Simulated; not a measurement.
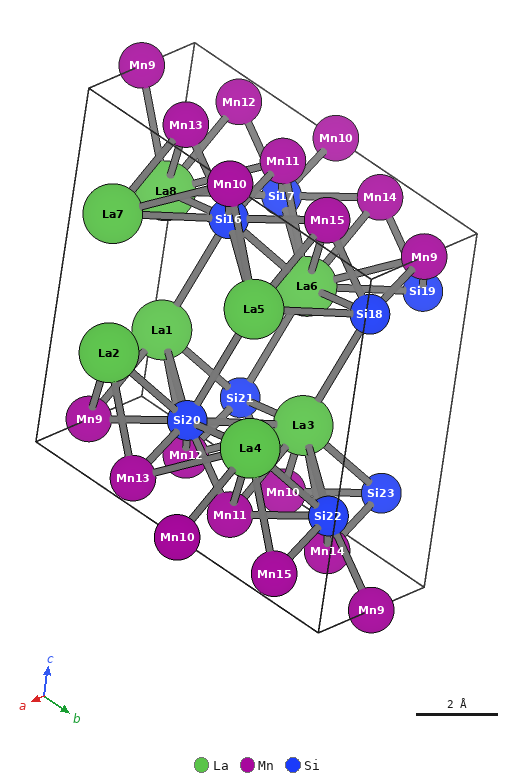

Fig. 1: The starting structure (ball-and-stick view of the cell of the calculation, seen slightly off an axis; atoms are numbered from 1 in the order of the input). An atom can appear more than once, as a periodic image.

# Geometry relaxation of La₈Mn₇Si₈ (part 1 of 3)

The run: geometry relaxation of La₈Mn₇Si₈ (defect cell, 23 atoms in the cell). Method and program: DFT r2SCAN, scalar-relativistic, plane waves, PAW, spin-polarised.

The structure derives from a Materials Project entry. It belongs to a series of runs on one base structure; here: V_Mn, charge +0, atoms relaxed at the host's cell. Figures and captions count atoms from 1; the log counts them from 0 in places.

## Input file
```yaml
crystal:
  lattice:
    - [0.0, 8.6617556006, 0.0]
    - [-8.6617556006, 0.0, 0.0]
    - [4.3308778003, -4.3308778003, 7.1199007345]
  atoms:
    - { symbol: La, position: [0.4150709373, 0.1650709373, 0.3301418747] }
    - { symbol: La, position: [0.9150709373, 0.1650709373, 0.3301418747] }
    - { symbol: La, position: [0.4150709373, 0.6650709373, 0.3301418747] }
    - { symbol: La, position: [0.9150709373, 0.6650709373, 0.3301418747] }
    - { symbol: La, position: [0.8349290627, 0.5849290627, 0.6698581253] }
    - { symbol: La, position: [0.3349290627, 0.5849290627, 0.6698581253] }
    - { symbol: La, position: [0.8349290627, 0.0849290627, 0.6698581253] }
    - { symbol: La, position: [0.3349290627, 0.0849290627, 0.6698581253] }
    - { symbol: Mn, position: [0.5, 0.0, 0.0], spin: 4.13 }
    - { symbol: Mn, position: [0.0, 0.5, 0.0], spin: 4.13 }
    - { symbol: Mn, position: [0.5, 0.5, 0.0], spin: 4.13 }
    - { symbol: Mn, position: [0.25, 0.25, 0.0], spin: 4.13 }
    - { symbol: Mn, position: [0.75, 0.25, 0.0], spin: 4.13 }
    - { symbol: Mn, position: [0.25, 0.75, 0.0], spin: 4.13 }
    - { symbol: Mn, position: [0.75, 0.75, 0.0], spin: 4.13 }
    - { symbol: Si, position: [0.6515553119, 0.4015553119, 0.8031106239] }
    - { symbol: Si, position: [0.1515553119, 0.4015553119, 0.8031106239] }
    - { symbol: Si, position: [0.6515553119, 0.9015553119, 0.8031106239] }
    - { symbol: Si, position: [0.1515553119, 0.9015553119, 0.8031106239] }
    - { symbol: Si, position: [0.5984446881, 0.3484446881, 0.1968893761] }
    - { symbol: Si, position: [0.0984446881, 0.3484446881, 0.1968893761] }
    - { symbol: Si, position: [0.5984446881, 0.8484446881, 0.1968893761] }
    - { symbol: Si, position: [0.0984446881, 0.8484446881, 0.1968893761] }
basis:
  ecutwfc: 500
  xc_grid: 3
kpoints:
  mp_grid: { grid: [3, 3, 3], shift: [0.0, 0.0, 0.0] }
hamiltonian:
  xc: r2scan
scf:
  occupations: { method: gaussian, width: 0.05 }
  lower_state_search: "off"
output:
  forces: true
  stress: false
  eigenvalues: true
  populations: true
  write_density: true
  write_potential: true
  elf: true
  volumetric_format: npy
magnetization:
  spin_polarized: true
relax:
  adjacent_minimum: "off"
  f_tol: 0.03
  max_steps: 40
```

Run as:
```bash
dft run input.yaml --threads 8 --pin off --max-ram 14336MiB --backend cpu --events-out ev --progress --plain --runs-dir out
```

## Log
```
La: projections on atomic orbitals take those of the free atom [Kr 4d10] 4f0 5s2 5p6 5d1 6s2, of charge +0.00 (hamiltonian.pseudopotentials.projection_atoms); the dataset's partial waves leave at most 1.9e-5 of an orbital's norm unspanned inside its sphere
Engine: dft, aarch64-unknown-linux-gnu
Pseudopotentials: kind: paw
Pseudopotential: La, paw, valence charge 11, recommended cutoff 500 eV (meta_gga), La.paw
Pseudopotential: Mn, paw, valence charge 15, recommended cutoff 500 eV (meta_gga), Mn.paw
Pseudopotential: Si, paw, valence charge 4, recommended cutoff 500 eV (meta_gga), Si.paw
Functional definition: r2SCAN
  parameter k0 = 0.174
  parameter k1 = 0.065
  parameter a1 = 4.9479
  exchange = r2scan_x(k0 = k0, k1 = k1, a1 = a1)
  correlation = r2scan_c
Crystal: 23 atoms, lattice volume = 534.178 Å³
Basis set: ecut = 500 eV, 13513 PW (Γ), exchange–correlation on 192×192×216 points (27 copies of the dense FFT grid, shifted against one another)
Bands: 153, of which v1, the nominal top of the filled ones, is band 113 counted from 1 (112 counted from 0)
Symmetry: 8 space group operations
Space group: I-4m2 (ITA 119), of the structure as read, at distance tolerance 8.1e-5 Å
Magnetic group: BNS 119.315 (UNI 975), of the structure as read, at distance tolerance 8.1e-5 Å
k-points: 6 of 27 (time reversal used)
Non-local potential: La, projectors of the file, l = 0: 3, l = 1: 2, l = 2: 2, l = 3: 3
Non-local potential: Mn, projectors of the file, l = 0: 3, l = 1: 2, l = 2: 3, l = 3: 1
Non-local potential: Si, projectors of the file, l = 0: 2, l = 1: 2, l = 2: 2
PAW form: soft (Blöchl's): semilocal exchange-correlation on the pseudo side does not see the compensation charge
PAW frozen core: La, regenerated for the run's functional (the file was generated under x = pbe(κ = 0.804, μ = 0.2195149727645171), c = pbe(β = 0.06672455060314922))
PAW frozen core: Mn, regenerated for the run's functional (the file was generated under x = pbe(κ = 0.804, μ = 0.2195149727645171), c = pbe(β = 0.06672455060314922))
PAW frozen core: Si, regenerated for the run's functional (the file was generated under x = pbe(κ = 0.804, μ = 0.2195149727645171), c = pbe(β = 0.06672455060314922))
PAW one-centre angular grid: La, 974 points (default); XC on 160 Gauss nodes
PAW one-centre angular grid: Mn, 590 points (default); XC on 160 Gauss nodes
PAW one-centre angular grid: Si, 302 points (default); XC on 160 Gauss nodes
Initial density: superposition of atomic densities (chi_scale 0.1, normalization cell, long waves kept (reshape's long-wave potential 0.07 eV rms))
Starting moments: Σ|m| = 28.91 μB on 7 of 23 sites
Initial wavefunctions: pseudopotential atomic-orbital guess
Functional: x = r2scan, c = r2scan; τ floored in thin density (d = 2e-4 eV/Å³)
SCF iter   1: F=-82551.743642 eV  HF=-82569.222918 eV  |F-HF|=1.75e1  |Δ(HF+E_count)|=         —  Δρ=2.32e-2 (↑2.32e-2 ↓2.30e-2)  dr2=2.19e1  dr2_τ=2.81e-2  dr2_m=9.13e-2  M=28.753 μB ∫|m|=30.644 μB  β_m=0.30  ethr=3.10e-3  ⟨swp⟩=7.5  Hψ=7993  notcnv=0  defer=3
preconditioner: auto → Kerker (q_TF=auto, 2.362 Å⁻¹)  [metal: Δε(μ)=0.010 eV  Ē_g=9.346 eV  σ=0.050 eV  W_gap=0.11  n_scr=128 (ndim 8)  ℏωp=19.9 eV  f_vac=0.000  D(μ)=22.28/eV (n_scr^D=194)]
spin=Collinear: Kerker preconditioning applied to the charge; magnetization (m = ρ↑ − ρ↓) channel mixes plain (no charge-response kernel on spin).
SCF iter   2: F=-82568.912246 eV  HF=-82569.302485 eV  |F-HF|=3.90e-1  |Δ(HF+E_count)|=   7.96e-2  Δρ=1.25e-2 (↑1.25e-2 ↓1.09e-2)  dr2=2.63e0  dr2_τ=1.47e-2  dr2_m=9.66e-2  M=27.249 μB ∫|m|=30.160 μB  β_m=1.20  ethr=3.10e-3  ⟨swp⟩=3.9  Hψ=3336  notcnv=0  defer=254
Mixer restart at iter 2: flushing history
spin-set hold released at iteration 2 (the charge has settled, or the pull on large starting moments outlasts its swing): the magnetisation degrees of freedom join the quasi-Newton model from the next iteration; the mixer history was flushed
SCF iter   3: F=-82569.605665 eV  HF=-82569.869480 eV  |F-HF|=2.64e-1  |Δ(HF+E_count)|=   5.67e-1  Δρ=7.43e-3 (↑7.41e-3 ↓7.43e-3)  dr2=1.51e0  dr2_τ=8.26e-3  dr2_m=8.92e-3  M=26.783 μB ∫|m|=31.426 μB  β_m=1.20  ethr=1.17e-3  ⟨swp⟩=4.0  Hψ=2833  notcnv=0  defer=254  κ⁻¹=1.0e0(r=1)
SCF iter   4: F=-82569.945761 eV  HF=-82570.140816 eV  |F-HF|=1.95e-1  |Δ(HF+E_count)|=   2.71e-1  Δρ=5.41e-3 (↑5.41e-3 ↓5.04e-3)  dr2=8.03e-1  dr2_τ=2.24e-3  dr2_m=4.13e-3  M=26.708 μB ∫|m|=32.364 μB  β_m=1.20  ethr=6.73e-4  ⟨swp⟩=3.2  Hψ=2623  notcnv=0  defer=254  κ⁻¹=1.8e-1(r=2)
SCF iter   5: F=-82570.163190 eV  HF=-82570.156694 eV  |F-HF|=6.50e-3  |Δ(HF+E_count)|=   1.59e-2  Δρ=3.01e-3 (↑2.07e-3 ↓3.01e-3)  dr2=8.99e-2  dr2_τ=1.01e-3  dr2_m=1.85e-2  M=26.545 μB ∫|m|=33.135 μB  β_m=1.20  ethr=3.57e-4  ⟨swp⟩=3.9  Hψ=3212  notcnv=0  defer=264  κ⁻¹=2.4e-2(r=3)
SCF iter   6: F=-82570.192703 eV  HF=-82570.203891 eV  |F-HF|=1.12e-2  |Δ(HF+E_count)|=   4.72e-2  Δρ=1.87e-3 (↑1.39e-3 ↓1.87e-3)  dr2=6.44e-2  dr2_τ=3.84e-4  dr2_m=3.05e-3  M=26.553 μB ∫|m|=32.860 μB  β_m=1.20  ethr=4.00e-5  ⟨swp⟩=2.2  Hψ=2652  notcnv=0  defer=268  κ⁻¹=9.7e-3(r=4)
SCF iter   7: F=-82570.218428 eV  HF=-82570.222275 eV  |F-HF|=3.85e-3  |Δ(HF+E_count)|=   1.84e-2  Δρ=8.66e-4 (↑8.31e-4 ↓8.66e-4)  dr2=2.28e-2  dr2_τ=1.14e-4  dr2_m=9.37e-5  M=26.625 μB ∫|m|=32.591 μB  β_m=1.20  ethr=2.86e-5  ⟨swp⟩=2.8  Hψ=2694  notcnv=0  defer=266  κ⁻¹=3.3e-3(r=5)
SCF iter   8: F=-82570.221369 eV  HF=-82570.220034 eV  |F-HF|=1.33e-3  |Δ(HF+E_count)|=   2.24e-3  Δρ=6.45e-4 (↑6.45e-4 ↓6.27e-4)  dr2=8.82e-3  dr2_τ=7.24e-5  dr2_m=5.35e-4  M=26.694 μB ∫|m|=32.422 μB  β_m=1.20  ethr=1.01e-5  ⟨swp⟩=2.0  Hψ=2803  notcnv=0  defer=266  κ⁻¹=1.1e-3(r=6)
SCF iter   9: F=-82570.225178 eV  HF=-82570.225540 eV  |F-HF|=3.61e-4  |Δ(HF+E_count)|=   5.51e-3  Δρ=3.17e-4 (↑3.17e-4 ↓2.43e-4)  dr2=2.31e-3  dr2_τ=7.62e-6  dr2_m=1.01e-4  M=26.687 μB ∫|m|=32.625 μB  β_m=1.20  ethr=3.92e-6  ⟨swp⟩=2.4  Hψ=3373  notcnv=0  defer=266  κ⁻¹=3.8e-4(r=7)
SCF iter  10: F=-82570.225855 eV  HF=-82570.226210 eV  |F-HF|=3.55e-4  |Δ(HF+E_count)|=   6.70e-4  Δρ=2.23e-4 (↑2.23e-4 ↓1.94e-4)  dr2=1.37e-3  dr2_τ=4.29e-6  dr2_m=5.81e-6  M=26.684 μB ∫|m|=32.575 μB  β_m=1.20  ethr=1.03e-6  ⟨swp⟩=2.0  Hψ=2454  notcnv=0  defer=266  κ⁻¹=1.3e-4(r=8)
SCF iter  11: F=-82570.226067 eV  HF=-82570.226301 eV  |F-HF|=2.34e-4  |Δ(HF+E_count)|=   9.13e-5  Δρ=1.28e-4 (↑1.28e-4 ↓9.32e-5)  dr2=4.81e-4  dr2_τ=1.42e-6  dr2_m=1.69e-5  M=26.665 μB ∫|m|=32.588 μB  β_m=1.20  ethr=6.10e-7  ⟨swp⟩=2.0  Hψ=2264  notcnv=0  defer=266  κ⁻¹=3.5e-5(r=8)
SCF iter  12: F=-82570.226293 eV  HF=-82570.226332 eV  |F-HF|=3.87e-5  |Δ(HF+E_count)|=   3.08e-5  Δρ=7.54e-5 (↑6.94e-5 ↓7.54e-5)  dr2=1.78e-4  dr2_τ=5.38e-7  dr2_m=1.65e-6  M=26.664 μB ∫|m|=32.564 μB  β_m=1.20  ethr=2.14e-7  ⟨swp⟩=2.0  Hψ=2280  notcnv=0  defer=266  κ⁻¹=4.3e-5(r=8)
SCF iter  13: F=-82570.226329 eV  HF=-82570.226357 eV  |F-HF|=2.86e-5  |Δ(HF+E_count)|=   2.54e-5  Δρ=4.69e-5 (↑4.69e-5 ↓3.54e-5)  dr2=6.75e-5  dr2_τ=1.58e-7  dr2_m=1.13e-6  M=26.668 μB ∫|m|=32.556 μB  β_m=1.20  ethr=7.91e-8  ⟨swp⟩=2.0  Hψ=2201  notcnv=0  defer=266  κ⁻¹=2.1e-4(r=8)
SCF iter  14: F=-82570.226359 eV  HF=-82570.226368 eV  |F-HF|=9.95e-6  |Δ(HF+E_count)|=   1.10e-5  Δρ=2.28e-5 (↑2.28e-5 ↓2.20e-5)  dr2=1.95e-5  dr2_τ=4.72e-8  dr2_m=7.09e-8  M=26.670 μB ∫|m|=32.561 μB  ethr=1.00e-8  ⟨swp⟩=27.8  Hψ=19664  notcnv=0
SCF 1 converged in 14 iterations: F = -82570.226359 eV  dr2 = 1.95e-5
  greatest PAW one-centre occupation: 1.004 electrons in one spin orbital (limit 2), on the Mn atom at site 10 (counted from 0), in its partial waves of l = 1
relax step   1: F+E_penalty+E_count = -82570.22635850 eV  Δ(F+E_penalty+E_count) = +0.000e0 eV  max|allowed force component| = 3.801e-1 eV/Å  Δτ_max = 0.0000 Å  (14 SCF iters, dr2 threshold 2.25e-5 eV, accepted)
Initial density: handed on by an earlier stage of this run
Starting moments: Σ|m| = 28.91 μB on 7 of 23 sites; this step starts from the density that it was given
Initial wavefunctions: those handed on with the density
iter 1 solved again at ethr=9.22e-4 eV; its pass at ethr=3.10e-3 eV (dr2=2.08e0 eV) is discarded
SCF iter   1: F=-82568.809152 eV  HF=-82569.674346 eV  |F-HF|=8.65e-1  |Δ(HF+E_count)|=         —  Δρ=5.51e-3 (↑4.33e-3 ↓5.51e-3)  dr2=2.08e0  dr2_τ=1.79e-1  dr2_m=2.24e-2  M=27.098 μB ∫|m|=32.401 μB  β_m=1.20  ethr=9.22e-4  ⟨swp⟩=1.1  Hψ=7234  notcnv=0  defer=254
preconditioner: auto → Kerker (q_TF=auto, 2.362 Å⁻¹)  [metal: Δε(μ)=0.016 eV  Ē_g=9.282 eV  σ=0.050 eV  W_gap=0.18  n_scr=128 (ndim 8)  ℏωp=19.9 eV  f_vac=0.000  D(μ)=18.66/eV (n_scr^D=144)]
spin=Collinear: Kerker preconditioning applied to the charge; magnetization (m = ρ↑ − ρ↓) channel mixes plain (no charge-response kernel on spin).
SCF iter   2: F=-82569.483010 eV  HF=-82570.483844 eV  |F-HF|=1.00e0  |Δ(HF+E_count)|=   8.09e-1  Δρ=3.43e-3 (↑3.29e-3 ↓3.43e-3)  dr2=1.27e0  dr2_τ=1.03e-3  dr2_m=1.30e-3  M=27.376 μB ∫|m|=32.497 μB  β_m=1.20  ethr=9.22e-4  ⟨swp⟩=3.0  Hψ=3001  notcnv=0  defer=254  κ⁻¹=1.0e0(r=1)
SCF iter   3: F=-82569.931428 eV  HF=-82570.373060 eV  |F-HF|=4.42e-1  |Δ(HF+E_count)|=   1.11e-1  Δρ=2.10e-3 (↑2.10e-3 ↓2.03e-3)  dr2=5.86e-1  dr2_τ=4.50e-4  dr2_m=1.16e-3  M=27.437 μB ∫|m|=32.580 μB  β_m=1.20  ethr=5.66e-4  ⟨swp⟩=2.7  Hψ=1915  notcnv=0  defer=254  κ⁻¹=2.8e-1(r=2)
SCF iter   4: F=-82570.294458 eV  HF=-82570.299980 eV  |F-HF|=5.52e-3  |Δ(HF+E_count)|=   7.31e-2  Δρ=1.18e-3 (↑1.18e-3 ↓1.17e-3)  dr2=3.82e-2  dr2_τ=2.24e-4  dr2_m=1.09e-3  M=27.441 μB ∫|m|=32.588 μB  β_m=1.20  ethr=2.60e-4  ⟨swp⟩=3.4  Hψ=2577  notcnv=0  defer=254  κ⁻¹=1.3e-2(r=3)
SCF iter   5: F=-82570.306852 eV  HF=-82570.308973 eV  |F-HF|=2.12e-3  |Δ(HF+E_count)|=   8.99e-3  Δρ=8.19e-4 (↑8.19e-4 ↓7.86e-4)  dr2=2.03e-2  dr2_τ=5.91e-5  dr2_m=1.79e-4  M=27.438 μB ∫|m|=32.529 μB  β_m=1.20  ethr=1.70e-5  ⟨swp⟩=2.0  Hψ=3048  notcnv=0  defer=260  κ⁻¹=8.8e-3(r=4)
SCF iter   6: F=-82570.311754 eV  HF=-82570.311284 eV  |F-HF|=4.69e-4  |Δ(HF+E_count)|=   2.31e-3  Δρ=4.62e-4 (↑4.56e-4 ↓4.62e-4)  dr2=7.70e-3  dr2_τ=2.28e-5  dr2_m=2.71e-5  M=27.431 μB ∫|m|=32.489 μB  β_m=1.20  ethr=9.02e-6  ⟨swp⟩=2.0  Hψ=2707  notcnv=0  defer=260  κ⁻¹=2.6e-3(r=5)
SCF iter   7: F=-82570.313585 eV  HF=-82570.313388 eV  |F-HF|=1.97e-4  |Δ(HF+E_count)|=   2.10e-3  Δρ=2.51e-4 (↑2.38e-4 ↓2.51e-4)  dr2=1.70e-3  dr2_τ=6.23e-6  dr2_m=2.53e-5  M=27.427 μB ∫|m|=32.481 μB  β_m=1.20  ethr=3.42e-6  ⟨swp⟩=2.0  Hψ=2677  notcnv=0  defer=260  κ⁻¹=3.0e-4(r=6)
SCF iter   8: F=-82570.314062 eV  HF=-82570.314038 eV  |F-HF|=2.38e-5  |Δ(HF+E_count)|=   6.50e-4  Δρ=1.56e-4 (↑1.50e-4 ↓1.56e-4)  dr2=6.90e-4  dr2_τ=2.46e-6  dr2_m=6.90e-6  M=27.429 μB ∫|m|=32.491 μB  β_m=1.20  ethr=7.58e-7  ⟨swp⟩=2.0  Hψ=2499  notcnv=0  defer=260  κ⁻¹=2.7e-4(r=7)
SCF iter   9: F=-82570.314226 eV  HF=-82570.314170 eV  |F-HF|=5.65e-5  |Δ(HF+E_count)|=   1.31e-4  Δρ=8.32e-5 (↑8.32e-5 ↓7.96e-5)  dr2=1.41e-4  dr2_τ=1.05e-6  dr2_m=4.86e-6  M=27.431 μB ∫|m|=32.503 μB  β_m=1.20  ethr=3.07e-7  ⟨swp⟩=2.4  Hψ=2724  notcnv=0  defer=260  κ⁻¹=3.8e-5(r=8)
SCF iter  10: F=-82570.314290 eV  HF=-82570.314264 eV  |F-HF|=2.60e-5  |Δ(HF+E_count)|=   9.46e-5  Δρ=4.90e-5 (↑4.46e-5 ↓4.90e-5)  dr2=4.39e-5  dr2_τ=3.09e-7  dr2_m=7.09e-7  M=27.431 μB ∫|m|=32.500 μB  β_m=1.20  ethr=6.26e-8  ⟨swp⟩=2.3  Hψ=2527  notcnv=0  defer=260  κ⁻¹=9.7e-6(r=8)
SCF iter  11: F=-82570.314304 eV  HF=-82570.314293 eV  |F-HF|=1.04e-5  |Δ(HF+E_count)|=   2.90e-5  Δρ=3.23e-5 (↑2.97e-5 ↓3.23e-5)  dr2=2.09e-5  dr2_τ=1.14e-7  dr2_m=1.45e-7  M=27.431 μB ∫|m|=32.498 μB  β_m=1.20  ethr=1.95e-8  ⟨swp⟩=2.0  Hψ=2452  notcnv=0  defer=260  κ⁻¹=5.7e-6(r=8)
SCF iter  12: F=-82570.314310 eV  HF=-82570.314309 eV  |F-HF|=1.74e-6  |Δ(HF+E_count)|=   1.54e-5  Δρ=1.38e-5 (↑1.38e-5 ↓1.38e-5)  dr2=4.51e-6  dr2_τ=2.35e-8  dr2_m=1.10e-7  M=27.431 μB ∫|m|=32.497 μB  ethr=4.01e-9  ⟨swp⟩=25.1  Hψ=19213  notcnv=0
SCF 2 converged in 12 iterations: F = -82570.314310 eV  dr2 = 4.51e-6
[... from here on the iterations of each SCF are left out, up to the last one ...]
relax step   2: F+E_penalty+E_count = -82570.31431037 eV  Δ(F+E_penalty+E_count) = -8.795e-2 eV  max|allowed force component| = 4.440e-1 eV/Å  Δτ_max = 0.1949 Å  (12 SCF iters, dr2 threshold 9.03e-6 eV, accepted)
preconditioner: auto → Kerker (q_TF=auto, 2.362 Å⁻¹)  [metal: Δε(μ)=0.037 eV  Ē_g=9.286 eV  σ=0.050 eV  W_gap=0.36  n_scr=128 (ndim 8)  ℏωp=19.9 eV  f_vac=0.000  D(μ)=11.63/eV (n_scr^D=60)]
spin=Collinear: Kerker preconditioning applied to the charge; magnetization (m = ρ↑ − ρ↓) channel mixes plain (no charge-response kernel on spin).
preconditioner: auto → Resta (q_TF=auto, 2.362 Å⁻¹)  ε∞=5.6  [insulator: Δε(μ)=0.057 eV  Ē_g=9.285 eV  σ=0.050 eV  W_gap=0.57  n_scr=128 (ndim 8)  ℏωp=19.9 eV  f_vac=0.000  D(μ)=9.45/eV (n_scr^D=60)  ε∞_Penn≈5.6]
spin=Collinear: Resta preconditioning applied to the charge; magnetization (m = ρ↑ − ρ↓) channel mixes plain (no charge-response kernel on spin).
SCF 3 converged in 11 iterations: F = -82570.400280 eV  dr2 = 8.52e-6
```

Timing: the r2SCAN relaxation behind this (23 atoms in its input) took 4.5 min of wall time on 8 threads of Arm Neoverse V1, with a peak memory of 4.8 GiB. The machine was shared, and the program was a development build.
